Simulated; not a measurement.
# SiAsH3 (singlet): one geometry, many settings

Aim: run SiAsH3 (singlet) at one geometry under a spread of methods and options, and see what each costs and gives.

The runs use an electronic-structure code, Gaussian basis; the settings change from run to run.

17 further runs of the same task are left out: 7 that didn't finish, 10 set aside as unsound or not needed.

### Step 1. The system

The geometry is a PBE0/def2-TZVP stationary point (not a proven minimum). No spin-orbit coupling is included. The filled d shell of As may be among the frozen orbitals whatever the setting's name suggests; the logs give the count.

5 atoms, charge 0, spin multiplicity 1.

Atoms are counted from 1 here; the program's logs count them from 0.

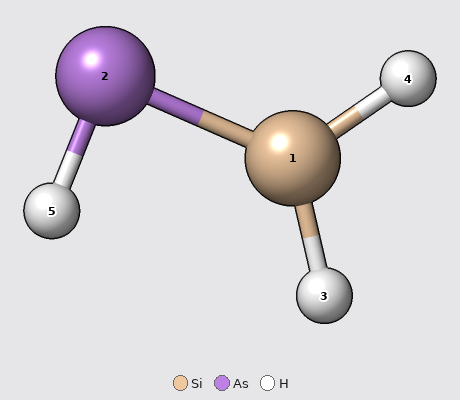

The geometry (silicon light orange, arsenic purple, hydrogen white); atoms are numbered from 1 in the order of the file.

Coordinates:

```
Si    0.0000    0.0178    1.5348
As    0.0000   -0.0269   -0.6308
H     0.0000    1.2262    2.3951
H     0.0000   -1.2232    2.3468
H     0.0000    1.5001   -0.6172
```

### Step 2. CASSCF(6,4)/6-31G*

File in.yaml:

```yaml
crystal:
  periodic: [false, false, false]
  atoms:
    - {symbol: Si, position_ang: [0.000000, 0.017809, 1.534798]}
    - {symbol: As, position_ang: [0.000000, -0.026897, -0.630834]}
    - {symbol: H, position_ang: [0.000000, 1.226230, 2.395086]}
    - {symbol: H, position_ang: [0.000000, -1.223246, 2.346849]}
    - {symbol: H, position_ang: [0.000000, 1.500097, -0.617182]}
basis:
  gaussian: {orbitals: "6-31G*"}
correlation: {active_space: {window: {electrons: 6, orbitals: 4}}}
scf: {lower_state_search: off}
output: {forces: true}
```

Command:

```bash
$ dft run in.yaml --threads 1 --pin off --events-out ev --progress --plain --max-ram 2393MiB
```

Standard output:

```text
Functional definition: HF
  name "HF"
  cite "Fock, Z. Phys. 61, 126 (1930) doi:10.1007/BF01340294"
  parent pbe
  exchange = exact_x
  correlation = 0
these checks for a lower state are left out or cut short: stability, starts, cluster_reference, orbital_swaps, neighbouring_geometries, increment
592 factors; integrals over basis functions are off by at most 9.4e-4 eV
mean field evaluation 1: about -68695.1688 eV, gradient 1.2e1 eV
mean field evaluation 2: about -68695.1897 eV, gradient 1.2e1 eV
mean field evaluation 4: about -68695.9037 eV, gradient 2.3e0 eV
mean field evaluation 8: about -68695.9235 eV, gradient 4.0e-4 eV
mean field -68695.92348380 eV, -2524.5286242602 hartree, gradient 8.6e-7 eV, S^2 0.000000; 0 other end points of the search recorded, 0 dependent functions left out
reference -68695.92348380 eV, -2524.5286242602 hartree; 25, 25 occupied and 35, 35 virtual orbitals, 592 factors
state -68696.49860400 eV, -2524.5497595377 hartree
the calculation of the forces begins
Total energy: -68696.49860400 eV, -2524.5497595377 hartree
Atom 0 at     0.000000     0.017809     1.534798 Å, force     0.000000    -0.211505     0.975984 eV/Å
Atom 1 at     0.000000    -0.026897    -0.630834 Å, force    -0.000000     0.318693    -0.397467 eV/Å
Atom 2 at     0.000000     1.226230     2.395086 Å, force    -0.000000    -0.175980    -0.235182 eV/Å
Atom 3 at     0.000000    -1.223246     2.346849 Å, force     0.000000     0.208027    -0.147740 eV/Å
Atom 4 at     0.000000     1.500097    -0.617182 Å, force     0.000000    -0.139235    -0.195596 eV/Å
Dipole moment:     0.000000     0.092072     0.248140 e Å
Checks for a lower state left out: stability, starts, cluster_reference, orbital_swaps, neighbouring_geometries, increment
```

Run time: 1.6 s. Hardware: 1 thread of Arm Neoverse V2, shared host.

From the report: 16 determinants; active occupations 2.00, 2.00, 1.89, 0.11.

### Step 3. CCSD(T) on UHF/STO-3G

in.yaml, as its differences from that of step 2:

```diff
@@ -9,5 +9,5 @@
 basis:
-  gaussian: {orbitals: "6-31G*"}
-correlation: {active_space: {window: {electrons: 6, orbitals: 4}}}
-scf: {lower_state_search: off}
+  gaussian: {orbitals: STO-3G}
+magnetization: {spin_polarized: true, initial_magnetization: 0}
+correlation: {method: ccsd_t, electrons: outside_noble_gas}
 output: {forces: true}
```

Launched as before.

Standard output, shortened:

```text
Functional definition: HF
  name "HF"
  cite "Fock, Z. Phys. 61, 126 (1930) doi:10.1007/BF01340294"
  parent pbe
[...]
308 factors; integrals over basis functions are off by at most 3.2e-5 eV
[...]
mean field -67935.33714720 eV, -2496.5775919342 hartree, gradient 2.4e-6 eV, S^2 0.609497; 5 other end points of the search recorded, 0 dependent functions left out
determinant -67935.33714720 eV, -2496.5775919342 hartree, with singles and doubles -67938.29186199 eV, -2496.6861757001 hartree
determinant -67934.95561192 eV, -2496.5635707712 hartree, with singles and doubles -67938.31265181 eV, -2496.6869397118 hartree
determinant -67935.33714720 eV, -2496.5775919342 hartree, with singles and doubles -67938.30863304 eV, -2496.6867920247 hartree
determinant -67934.95561192 eV, -2496.5635707712 hartree, with singles and doubles -67938.31244106 eV, -2496.6869319669 hartree
[...]
reference -67934.95561192 eV, -2496.5635707712 hartree; 6, 6 occupied and 5, 5 virtual orbitals, 308 factors
second order -2.41672038 eV of doubles, -0.00000000 eV of singles
cycle   1  -3.35683316 eV  change   -4.0e-6 eV  update   1.8e-6
cycle   2  -3.35683813 eV  change   -5.0e-6 eV  update   1.0e-6
perturbative correction -0.05983134 eV, -0.0021987613 hartree
[...]
Total energy: -67938.37228139 eV, -2496.6891310585 hartree
Atom 0 at     0.000000     0.017809     1.534798 Å, force     0.000000    -0.351017     0.484284 eV/Å
Atom 1 at     0.000000    -0.026897    -0.630834 Å, force    -0.000000     0.879088     0.664814 eV/Å
Atom 2 at     0.000000     1.226230     2.395086 Å, force    -0.000000    -0.575634    -0.472647 eV/Å
Atom 3 at     0.000000    -1.223246     2.346849 Å, force    -0.000000     0.684546    -0.415387 eV/Å
Atom 4 at     0.000000     1.500097    -0.617182 Å, force     0.000000    -0.636983    -0.261064 eV/Å
Dipole moment:     0.000000     0.123772     0.266999 e Å
```

Wall time 1.3 s (1 thread of Arm Neoverse V2, shared host).

From the report: ⟨S²⟩ of the determinant 0.000 (pure singlet: 0.00); correlation -3.4167 eV; T1 0.030; largest double amplitude 0.27.

### Step 4. CISDTQ/STO-3G

in.yaml, as its differences from that of step 3:

```diff
@@ -10,4 +10,2 @@
   gaussian: {orbitals: STO-3G}
-magnetization: {spin_polarized: true, initial_magnetization: 0}
-correlation: {method: ccsd_t, electrons: outside_noble_gas}
-output: {forces: true}
+correlation: {active_space: {ras: {orbitals: [6, 0, 5], electrons: 12, max_holes: 4, max_particles: 4}, fixed_orbitals: true}}
```

Same command.

Standard output:

```text
Functional definition: HF
  name "HF"
  cite "Fock, Z. Phys. 61, 126 (1930) doi:10.1007/BF01340294"
  parent pbe
  exchange = exact_x
  correlation = 0
308 factors; integrals over basis functions are off by at most 3.2e-5 eV
mean field evaluation 1: about -67933.0348 eV, gradient 1.9e1 eV
mean field evaluation 2: about -67933.0412 eV, gradient 1.9e1 eV
mean field evaluation 4: about -67934.9489 eV, gradient 8.8e-1 eV
mean field evaluation 8: about -67934.9556 eV, gradient 7.1e-7 eV
mean field -67934.95561192 eV, -2496.5635707712 hartree, gradient 6.9e-6 eV, S^2 0.000000; 0 other end points of the search recorded, 0 dependent functions left out
reference -67934.95561192 eV, -2496.5635707712 hartree; 25, 25 occupied and 5, 5 virtual orbitals, 308 factors
state -67938.36886073 eV, -2496.6890053516 hartree
Total energy: -67938.36886073 eV, -2496.6890053516 hartree
```

Run time: 0.42 s. Hardware: 1 thread of Arm Neoverse V2, shared host.

From the report: 22,935 determinants.

### Step 5. MRCISD+Q(relaxed)(4,2)/STO-3G

in.yaml, as its differences from that of step 4:

```diff
@@ -10,2 +10,3 @@
   gaussian: {orbitals: STO-3G}
-correlation: {active_space: {ras: {orbitals: [6, 0, 5], electrons: 12, max_holes: 4, max_particles: 4}, fixed_orbitals: true}}
+correlation: {method: fic_mrcisd_q_relaxed, electrons: valence, active_space: {window: {electrons: 4, orbitals: 2}}}
+accuracy: high
```

The command is unchanged.

Standard output, shortened:

```text
Functional definition: HF
  name "HF"
  cite "Fock, Z. Phys. 61, 126 (1930) doi:10.1007/BF01340294"
  parent pbe
[...]
444 factors; integrals over basis functions are off by at most 1.3e-8 eV
[...]
mean field -67934.95575353 eV, -2496.5635759752 hartree, gradient 2.6e-8 eV, S^2 0.000000; 0 other end points of the search recorded, 0 dependent functions left out; unrestricted orbitals would lower it
reference -67934.95575353 eV, -2496.5635759752 hartree; 25, 25 occupied and 5, 5 virtual orbitals, 444 factors
state -67934.95575353 eV, -2496.5635759752 hartree
contracted CI cycle   1: correlation 0.00000000 eV, 0.0000000000 hartree, residual 9.94e0 eV
contracted CI cycle   2: correlation -2.83372300 eV, -0.1041373995 hartree, residual 2.29e0 eV
contracted CI cycle   3: correlation -3.04811041 eV, -0.1120159916 hartree, residual 9.45e-1 eV
contracted CI cycle   4: correlation -3.08741760 eV, -0.1134605042 hartree, residual 4.64e-1 eV
[...]
contracted CI cycle   8: correlation -3.09514234 eV, -0.1137443830 hartree, residual 7.73e-3 eV
contracted CI cycle   9: correlation -3.09514337 eV, -0.1137444208 hartree, residual 2.48e-3 eV
contracted CI cycle  10: correlation -3.09514349 eV, -0.1137444253 hartree, residual 8.14e-4 eV
contracted CI cycle  11: correlation -3.09514351 eV, -0.1137444258 hartree, residual 2.36e-4 eV
contracted CI cycle  12: correlation -3.09514351 eV, -0.1137444259 hartree, residual 8.12e-5 eV
contracted CI cycle  13: correlation -3.09514351 eV, -0.1137444259 hartree, residual 2.63e-5 eV
contracted CI cycle  14: correlation -3.09514351 eV, -0.1137444259 hartree, residual 7.46e-6 eV
contracted CI cycle  15: correlation -3.09514351 eV, -0.1137444259 hartree, residual 2.01e-6 eV
state -67934.95575353 eV, -2496.5635759752 hartree; corrected -67938.45748425 eV, -2496.6922622058 hartree
WARN: 2 active orbitals are nearly empty or full. The corrections depend on them more than the energy does, and are more stable in an active space without them
Total energy: -67938.45748425 eV, -2496.6922622058 hartree
```

It took 0.84 s on 1 thread of Arm Neoverse V2, shared host.

From the report: 1 determinant; active occupations 2.00, 2.00. The report marks this result as in doubt.

### Step 6. BCCD on RHF/def2-mTZVP

in.yaml, as its differences from that of step 5:

```diff
@@ -9,4 +9,6 @@
 basis:
-  gaussian: {orbitals: STO-3G}
-correlation: {method: fic_mrcisd_q_relaxed, electrons: valence, active_space: {window: {electrons: 4, orbitals: 2}}}
-accuracy: high
+  gaussian: {orbitals: def2-mTZVP}
+magnetization: {spin_polarized: false}
+correlation: {method: bccd, electrons: outside_noble_gas, diis_vectors: 2}
+scf: {omitted_lower_state_checks: [cluster_reference]}
+output: {forces: true}
```

Same command.

Standard output, shortened:

```text
Functional definition: HF
  name "HF"
  cite "Fock, Z. Phys. 61, 126 (1930) doi:10.1007/BF01340294"
  parent pbe
[...]
665 factors; integrals over basis functions are off by at most 8.9e-4 eV
[...]
mean field -68704.22437871 eV, -2524.8336765217 hartree, gradient 1.2e-6 eV, S^2 0.000000; 0 other end points of the search recorded, 0 dependent functions left out; unrestricted orbitals would lower it
19 core orbitals not correlated: weight in the atoms' cores, before any rotation towards them, 1.000 or more for the frozen orbitals, at most 0.000 for the correlated occupied ones
reference -68704.22437871 eV, -2524.8336765217 hartree; 6, 6 occupied and 42, 42 virtual orbitals, 665 factors
second order -5.05509651 eV of doubles, -0.00000000 eV of singles
cycle   1  -5.63025254 eV  change   -5.8e-1 eV  update   8.3e-2
[...]
cycle  15  -5.94025217 eV  change   -3.5e-7 eV  update   2.5e-6
[...]
Total energy: -68710.16463088 eV, -2525.0519767624 hartree
Atom 0 at     0.000000     0.017809     1.534798 Å, force    -0.000000    -0.101127     0.509237 eV/Å
Atom 1 at     0.000000    -0.026897    -0.630834 Å, force    -0.000000    -0.188055    -0.337075 eV/Å
Atom 2 at     0.000000     1.226230     2.395086 Å, force     0.000000     0.040740    -0.030813 eV/Å
Atom 3 at     0.000000    -1.223246     2.346849 Å, force     0.000000    -0.020789    -0.028543 eV/Å
Atom 4 at     0.000000     1.500097    -0.617182 Å, force     0.000000     0.269230    -0.112806 eV/Å
Dipole moment:     0.000000     0.082944     0.242317 e Å
Checks for a lower state left out: cluster_reference
```

It took 2.7 s on 1 thread of Arm Neoverse V2, shared host.

From the report: correlation -5.9403 eV; largest double amplitude 0.16.

### Step 7. NEVPT2(12,7)/STO-3G

File in.yaml:

```yaml
crystal:
  periodic: [false, false, false]
  atoms:
    - {symbol: Si, position_ang: [0.000000, 0.017809, 1.534798]}
    - {symbol: As, position_ang: [0.000000, -0.026897, -0.630834]}
    - {symbol: H, position_ang: [0.000000, 1.226230, 2.395086]}
    - {symbol: H, position_ang: [0.000000, -1.223246, 2.346849]}
    - {symbol: H, position_ang: [0.000000, 1.500097, -0.617182]}
basis:
  gaussian: {orbitals: STO-3G}
correlation: {method: sc_nevpt2, electrons: valence, active_space: {window: {electrons: 12, orbitals: 7}, states: [{multiplicity: 1, weights: [1, 1]}, {multiplicity: 3, weights: [1]}]}}
accuracy: high
scf: {lower_state_search: light}
```

Launched as before.

Standard output, shortened:

```text
Functional definition: HF
  name "HF"
  cite "Fock, Z. Phys. 61, 126 (1930) doi:10.1007/BF01340294"
  parent pbe
[...]
444 factors; integrals over basis functions are off by at most 1.3e-8 eV
[...]
mean field -67934.95575353 eV, -2496.5635759752 hartree, gradient 2.6e-8 eV, S^2 0.000000; 0 other end points of the search recorded, 0 dependent functions left out; unrestricted orbitals would lower it
reference -67934.95575353 eV, -2496.5635759752 hartree; 25, 25 occupied and 5, 5 virtual orbitals, 444 factors
state -67935.92581871 eV, -2496.5992252131 hartree
state -67930.71296956 eV, -2496.4076565402 hartree
state -67935.92581871 eV, -2496.5992252131 hartree; corrected -67937.34649789 eV, -2496.6514342102 hartree
state -67930.71296956 eV, -2496.4076565402 hartree; corrected -67931.96750169 eV, -2496.4537597457 hartree
state -67933.86207007 eV, -2496.5233838495 hartree
state -67933.86207007 eV, -2496.5233838495 hartree; corrected -67935.02056846 eV, -2496.5659578802 hartree
Total energy: -67934.77818935 eV, -2496.5570506120 hartree
```

Run time: 0.45 s. Hardware: 1 thread of Arm Neoverse V2, shared host.

From the report: 29 determinants; active occupations (of the averaged states) 2.00, 2.00, 2.00, 2.00, 1.67, 1.56, 0.78.

### Step 8. All runs side by side

 † marks a result that the program doubts.

| level | correlated | functions | energy (eV) | time |
| --- | --- | --- | --- | --- |
| CASSCF(6,4)/6-31G* |  | 60 | -68696.4986 | 1.6 s |
| CCSD(T) on UHF/STO-3G | outside noble gas | 30 | -67938.3723 | 1.3 s |
| CISDTQ/STO-3G | outside noble gas | 30 | -67938.3689 | 0.42 s |
| MRCISD+Q(relaxed)(4,2)/STO-3G † | valence | 30 | -67938.4575 | 0.84 s |
| BCCD on RHF/def2-mTZVP | outside noble gas | 67 | -68710.1646 | 2.7 s |
| NEVPT2(12,7)/STO-3G (mean of several states) | valence | 30 | -67934.7782 | 0.45 s |

### Step 9. Results

| quantity | value |
| --- | --- |
| runs | 6 |
| quickest | CISDTQ/STO-3G, 0.42 s |
| slowest | BCCD on RHF/def2-mTZVP, 2.7 s |

**Reading.** Total energies in different bases, with other cores or another treatment of relativity can't be set against each other. BCCD on RHF/def2-mTZVP took 6 times as long as CISDTQ/STO-3G; the jobs differ in more than the method.
